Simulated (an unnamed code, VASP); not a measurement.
# MnS (rock-salt MnS, displaced supercell): VASP beside the unnamed code

One calculation is typed for both programs; each brings its own data sets and cutoff. How far apart do they land? The cell is taken from a series of runs on this material, whose earlier steps may have relaxed or scaled it; both programs get it as it stands.

Calculated with the unnamed code; plane waves, with VASP 6.6.1 beside it; single point at RPBE.

## (1) Starting point

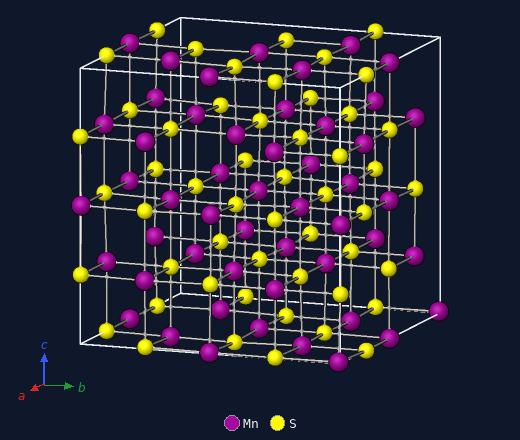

The starting structure, seen slightly off an axis (manganese purple, sulfur yellow). Some periodic images of atoms are drawn too.

The cell holds 64 atoms: 32 Mn and 32 S. Its edges and angles: a = 10.314 Å, b = 10.314 Å, c = 10.418 Å, α = 90.0°, β = 90.0°, γ = 90.0°. It derives from MnS (rock-salt), repeated 2×2×2. As first built, before any earlier steps moved the atoms: rock-salt MnS (a = 5.209 A), 2 x 2 x 2 conventional cells, biaxial (x, y) strain -1 %; every coordinate displaced by a Gaussian of 0.03 A.

## (2) the unnamed code: single point, RPBE

The unnamed code runs on its default PAW (the set named soft_2) files.

With cell and atoms fixed, the geometry can't cause a difference; cores, projectors, grids and the points listed under the comparison can.

The input, input.yaml:

```yaml
crystal:
  lattice:
    - [10.31382, 0.0, 0.0]
    - [0.0, 10.31382, 0.0]
    - [0.0, 0.0, 10.418]
  atoms:
    - { symbol: Mn, position: [0.00077, 0.99461, 0.00536], spin: -4.5 }
    - { symbol: S, position: [0.24968, 0.00621, 0.00059] }
    - { symbol: Mn, position: [0.99927, 0.24787, 0.24722], spin: 4.5 }
    - { symbol: S, position: [0.24772, 0.24884, 0.25022] }
    - { symbol: Mn, position: [0.25029, 0.99694, 0.25237], spin: -4.5 }
    - { symbol: S, position: [0.99458, 0.99988, 0.25019] }
    - { symbol: Mn, position: [0.25071, 0.25079, 0.00446], spin: -4.5 }
    - { symbol: S, position: [0.99823, 0.24947, 0.00605] }
    - { symbol: Mn, position: [0.99318, 0.00049, 0.50127], spin: 4.5 }
    - { symbol: S, position: [0.25333, 0.00172, 0.49713] }
    - { symbol: Mn, position: [0.99609, 0.24791, 0.74984], spin: -4.5 }
    - { symbol: S, position: [0.24972, 0.25075, 0.74579] }
    - { symbol: Mn, position: [0.24719, 0.99953, 0.75307], spin: -4.5 }
    - { symbol: S, position: [0.99538, 0.99789, 0.75144] }
    - { symbol: Mn, position: [0.25261, 0.25102, 0.50081], spin: -4.5 }
    - { symbol: S, position: [0.00211, 0.24964, 0.50023] }
    - { symbol: Mn, position: [0.99571, 0.49566, 0.00338], spin: -4.5 }
    - { symbol: S, position: [0.24992, 0.50303, 0.99926] }
    - { symbol: Mn, position: [0.99928, 0.74967, 0.25085], spin: 4.5 }
    - { symbol: S, position: [0.24602, 0.75152, 0.25074] }
    - { symbol: Mn, position: [0.24893, 0.50337, 0.24847], spin: 4.5 }
    - { symbol: S, position: [0.99893, 0.50056, 0.25134] }
    - { symbol: Mn, position: [0.24895, 0.75179, 0.99837], spin: -4.5 }
    - { symbol: S, position: [0.00105, 0.75072, 0.00356] }
    - { symbol: Mn, position: [0.99792, 0.5019, 0.50351], spin: -4.5 }
    - { symbol: S, position: [0.25768, 0.4991, 0.5049] }
    - { symbol: Mn, position: [0.00369, 0.74831, 0.75047], spin: 4.5 }
    - { symbol: S, position: [0.24917, 0.74666, 0.74918] }
    - { symbol: Mn, position: [0.25128, 0.50205, 0.7488], spin: 4.5 }
    - { symbol: S, position: [0.00664, 0.50235, 0.74574] }
    - { symbol: Mn, position: [0.25108, 0.74892, 0.49706], spin: 4.5 }
    - { symbol: S, position: [0.00134, 0.74991, 0.50416] }
    - { symbol: Mn, position: [0.50006, 0.99783, 0.99939], spin: 4.5 }
    - { symbol: S, position: [0.74477, 0.00281, 0.0005] }
    - { symbol: Mn, position: [0.49728, 0.24742, 0.25336], spin: 4.5 }
    - { symbol: S, position: [0.74228, 0.24951, 0.25004] }
    - { symbol: Mn, position: [0.75111, 0.00567, 0.25326], spin: 4.5 }
    - { symbol: S, position: [0.50359, 0.99592, 0.2523] }
    - { symbol: Mn, position: [0.75254, 0.25218, 0.99919], spin: -4.5 }
    - { symbol: S, position: [0.49787, 0.24995, 0.99578] }
    - { symbol: Mn, position: [0.5013, 0.99702, 0.49943], spin: -4.5 }
    - { symbol: S, position: [0.75072, 0.99638, 0.5018] }
    - { symbol: Mn, position: [0.4983, 0.2521, 0.75705], spin: -4.5 }
    - { symbol: S, position: [0.75163, 0.25153, 0.75209] }
    - { symbol: Mn, position: [0.75615, 0.99834, 0.75191], spin: 4.5 }
    - { symbol: S, position: [0.49939, 0.99748, 0.75541] }
    - { symbol: Mn, position: [0.75246, 0.25216, 0.4954], spin: 4.5 }
    - { symbol: S, position: [0.50356, 0.25217, 0.4986] }
    - { symbol: Mn, position: [0.50525, 0.49803, 0.00147], spin: -4.5 }
    - { symbol: S, position: [0.75429, 0.49895, 0.99638] }
    - { symbol: Mn, position: [0.49814, 0.75199, 0.25403], spin: 4.5 }
    - { symbol: S, position: [0.74704, 0.74937, 0.25117] }
    - { symbol: Mn, position: [0.74901, 0.49442, 0.25397], spin: 4.5 }
    - { symbol: S, position: [0.50034, 0.49683, 0.25125] }
    - { symbol: Mn, position: [0.74218, 0.7546, 0.99968], spin: -4.5 }
    - { symbol: S, position: [0.49404, 0.74454, 0.0003] }
    - { symbol: Mn, position: [0.50359, 0.49459, 0.50023], spin: -4.5 }
    - { symbol: S, position: [0.7478, 0.50147, 0.49484] }
    - { symbol: Mn, position: [0.50095, 0.75278, 0.75274], spin: 4.5 }
    - { symbol: S, position: [0.74863, 0.75007, 0.75509] }
    - { symbol: Mn, position: [0.745, 0.50231, 0.74762], spin: -4.5 }
    - { symbol: S, position: [0.50175, 0.50019, 0.75293] }
    - { symbol: Mn, position: [0.74372, 0.74796, 0.50246], spin: -4.5 }
    - { symbol: S, position: [0.49967, 0.75087, 0.50304] }
magnetization:
  spin_polarized: true
kpoints:
  mp_grid: { grid: [1, 1, 1] }
hamiltonian:
  xc: rpbe
scf:
  occupations: { method: gaussian, width: 0.025 }
  lower_state_search: "off"
output:
  forces: true
  stress: true
  populations: intrinsic
  dos:
    method: { smearing: { sigma: 0.1 } }
    de: 0.1
    projected: { site_lists: { Mn: [Mn], S: [S] } }
  eigenvalues: true
```

Started as:

```bash
dft run input.yaml --threads 4 --pin off --max-ram 8192MiB --backend cpu --events-out ev --progress --plain --runs-dir out
```

Numbers of over 12 decimals in the logs are rounded to 6 here.

The log of the run:

```text
Engine: dft, aarch64-unknown-linux-gnu
Pseudopotentials: kind: paw
Pseudopotential: Mn, paw, valence charge 15, recommended cutoff 420 eV (normal), Mn.paw
Pseudopotential: S, paw, valence charge 6, recommended cutoff 420 eV (normal), S.paw
Functional definition: RPBE
  parameter kappa = 0.804
  parameter beta = 0.066725
  exchange = rpbe_x(kappa = kappa, mu = beta*pi^2/3)
  correlation = pbe_c(beta = beta)
Crystal: 64 atoms, lattice volume = 1108.214 Å³
Basis set: ecut = 420 eV, 21727 PW (Γ), exchange–correlation on 144×144×144 points (8 copies of the dense FFT grid, shifted against one another)
Bands: 490, of which v1, the nominal top of the filled ones, is band 336 counted from 1 (335 counted from 0)
Symmetry: 1 space group operations
Space group: P1 (ITA 1), of the structure as read, at distance tolerance 1.0e-4 Å
Magnetic group: BNS 1.1 (UNI 1), of the structure as read, at distance tolerance 1.0e-4 Å
k-points: 1
Non-local potential: Mn, projectors of the file, l = 0: 3, l = 1: 2, l = 2: 3, l = 3: 1
Non-local potential: S, projectors of the file, l = 0: 2, l = 1: 2, l = 2: 2
PAW form: soft (Blöchl's): semilocal exchange-correlation on the pseudo side does not see the compensation charge
PAW frozen core: Mn, regenerated for the run's functional, and the local potential with it (the file was generated under x = pbe(κ = 0.804, μ = 0.219515), c = pbe(β = 0.066725))
PAW frozen core: S, regenerated for the run's functional, and the local potential with it (the file was generated under x = pbe(κ = 0.804, μ = 0.219515), c = pbe(β = 0.066725))
PAW one-centre angular grid: Mn, 590 points (default); XC on 64 Gauss nodes
PAW one-centre angular grid: S, 110 points (default); XC on 64 Gauss nodes
Initial density: superposition of atomic densities (chi_scale 0.1, normalization cell, long waves kept (reshape's long-wave potential 0.02 eV rms))
Starting moments: Σ|m| = 144 μB on 32 of 64 sites
Initial wavefunctions: pseudopotential atomic-orbital guess
Functional: x = rpbe, c = pbe(β = 0.066725)
SCF iter   1: F=—  HF=-153958.706253 eV  |F-HF|=—  |Δ(HF+E_count)|=         —  Δρ=6.85e-2 (↑6.85e-2 ↓6.78e-2)  dr2=1.93e2  dr2_m=2.41e0  M=-7.956 μB ∫|m|=129.070 μB  β_m=0.30  ethr=3.10e-3  ⟨swp⟩=5.0  Hψ=3182  notcnv=0  defer=81
preconditioner: auto → Resta (q_TF=auto, 2.510 Å⁻¹)  ε∞=8.7  [insulator: Δε(μ)=0.068 eV  Ē_g=8.223 eV  σ=0.025 eV  W_gap=0.95  n_scr=288 (ndim 8)  ℏωp=22.8 eV  f_vac=0.000  D(μ)=8.75/eV (n_scr^D=26)  ε∞_Penn≈8.7]
spin=Collinear: Resta preconditioning applied to the charge; magnetization (m = ρ↑ − ρ↓) channel mixes plain (no charge-response kernel on spin).
SCF iter   2: F=—  HF=-153928.747467 eV  |F-HF|=—  |Δ(HF+E_count)|=    3.00e1  Δρ=1.59e-2 (↑1.59e-2 ↓1.44e-2)  dr2=8.17e0  dr2_m=4.12e-1  M=-8.182 μB ∫|m|=139.505 μB  β_m=0.30  ethr=3.10e-3  ⟨swp⟩=3.0  Hψ=2097  notcnv=0  defer=289
Mixer restart at iter 2: flushing history
spin-set hold released at iteration 2 (the charge has settled, or the pull on large starting moments outlasts its swing): the magnetisation degrees of freedom join the quasi-Newton model from the next iteration; the mixer history was flushed
SCF iter   3: F=—  HF=-153928.026859 eV  |F-HF|=—  |Δ(HF+E_count)|=   7.21e-1  Δρ=1.04e-2 (↑1.04e-2 ↓1.01e-2)  dr2=3.32e0  dr2_m=2.26e-1  M=-8.182 μB ∫|m|=140.402 μB  β_m=0.46  ethr=1.22e-3  ⟨swp⟩=3.5  Hψ=1147  notcnv=0  defer=290
SCF iter   4: F=—  HF=-153928.076431 eV  |F-HF|=—  |Δ(HF+E_count)|=   4.96e-2  Δρ=1.02e-2 (↑1.02e-2 ↓9.27e-3)  dr2=4.35e0  dr2_m=2.04e-1  M=-9.924 μB ∫|m|=140.597 μB  β_m=0.52  ethr=4.95e-4  ⟨swp⟩=7.5  Hψ=1309  notcnv=0  defer=291
SCF iter   5: F=—  HF=-153928.423602 eV  |F-HF|=—  |Δ(HF+E_count)|=   3.47e-1  Δρ=8.82e-3 (↑7.57e-3 ↓8.82e-3)  dr2=3.77e0  dr2_m=9.95e-2  M=-9.551 μB ∫|m|=141.417 μB  β_m=0.43  ethr=4.95e-4  ⟨swp⟩=5.0  Hψ=1333  notcnv=0  defer=290
SCF iter   6: F=—  HF=-153928.249085 eV  |F-HF|=—  |Δ(HF+E_count)|=   1.75e-1  Δρ=3.73e-3 (↑3.73e-3 ↓2.96e-3)  dr2=4.30e-1  dr2_m=3.73e-2  M=-8.666 μB ∫|m|=141.404 μB  β_m=0.45  ethr=4.95e-4  ⟨swp⟩=6.5  Hψ=1534  notcnv=0  defer=287
SCF iter   7: F=—  HF=-153928.293561 eV  |F-HF|=—  |Δ(HF+E_count)|=   4.45e-2  Δρ=2.42e-3 (↑2.42e-3 ↓1.51e-3)  dr2=1.44e-1  dr2_m=1.21e-2  M=-9.049 μB ∫|m|=141.412 μB  β_m=0.50  ethr=6.40e-5  ⟨swp⟩=7.0  Hψ=1115  notcnv=0  defer=286
SCF iter   8: F=—  HF=-153928.317808 eV  |F-HF|=—  |Δ(HF+E_count)|=   2.42e-2  Δρ=1.79e-3 (↑1.79e-3 ↓1.40e-3)  dr2=9.36e-2  dr2_m=8.93e-3  M=-9.093 μB ∫|m|=141.573 μB  β_m=0.51  ethr=2.14e-5  ⟨swp⟩=5.0  Hψ=1515  notcnv=0  defer=286
SCF iter   9: F=—  HF=-153928.327078 eV  |F-HF|=—  |Δ(HF+E_count)|=   9.27e-3  Δρ=1.60e-3 (↑1.12e-3 ↓1.60e-3)  dr2=4.09e-2  dr2_m=1.15e-2  M=-9.514 μB ∫|m|=141.622 μB  β_m=0.54  ethr=1.39e-5  ⟨swp⟩=6.0  Hψ=1296  notcnv=0  defer=287
[...]
k-point 0 ↓: bands = [... 332 lower, 9.9541, 10.0962, 10.1486, 10.2080, 10.2470, 10.4986, 10.5538, 10.5635, ... 150 higher]
--- intrinsic populations: 64 sites ---
  site symbol       q [e]    m [muB]
     0     Mn     14.1091    -4.3323
     1      S      6.9104    -0.0766
     2     Mn     14.1069     4.2189
     3      S      6.9120    -0.0461
     4     Mn     14.0815    -4.3364
     5      S      6.8931     0.0221
     6     Mn     14.0581    -4.3199
     7      S      6.9022    -0.0571
     8     Mn     14.1115     4.2364
     9      S      6.9495    -0.0856
    10     Mn     14.0821    -4.3491
    11      S      6.9588    -0.1082
    12     Mn     14.0753    -4.3511
    13      S      6.9225     0.0260
    14     Mn     14.0476    -4.4073
    15      S      6.9312    -0.0176
    16     Mn     14.0469    -4.4462
    17      S      6.9323    -0.0103
    18     Mn     14.0492     4.3594
    19      S      6.9151     0.0578
    20     Mn     14.0773     4.4079
    21      S      6.9270     0.0134
    22     Mn     14.0932    -4.2368
    23      S      6.9307    -0.0118
[...]
56     Mn     13.9944    -4.4968
    57      S      6.9224    -0.0631
    58     Mn     14.0320     4.4137
    59      S      6.9444    -0.0061
    60     Mn     14.1223    -4.2393
    61      S      6.9339    -0.0657
    62     Mn     14.0532    -4.3811
    63      S      6.9434    -0.0172
  spilling = 0.000000 (of n_electrons = 672.000000)
```

Elapsed: 71 s, on 4 threads of Arm Neoverse V2, shared host; peak memory 2.9 GiB.

Reading the cycles: dr2 is the Hartree energy of the density residual (eV), the measure of convergence; HF is the Harris–Foulkes estimate of the energy, which meets the free energy F at convergence.

[end of part 1 of 2]

[Lines on the potential files, build, host, timing and source positions are cut from VASP's logs without a mark.]

[Logs are printed without paths, hosts, clocks, repeated set-up lines and the standing remarks that a program may print on its own settings, such as how far it seeks lower states.]

[Hosts, paths, dates, database ids (printed as entryN), source tags and the programs' standing remarks are cut or masked in the printed files.]
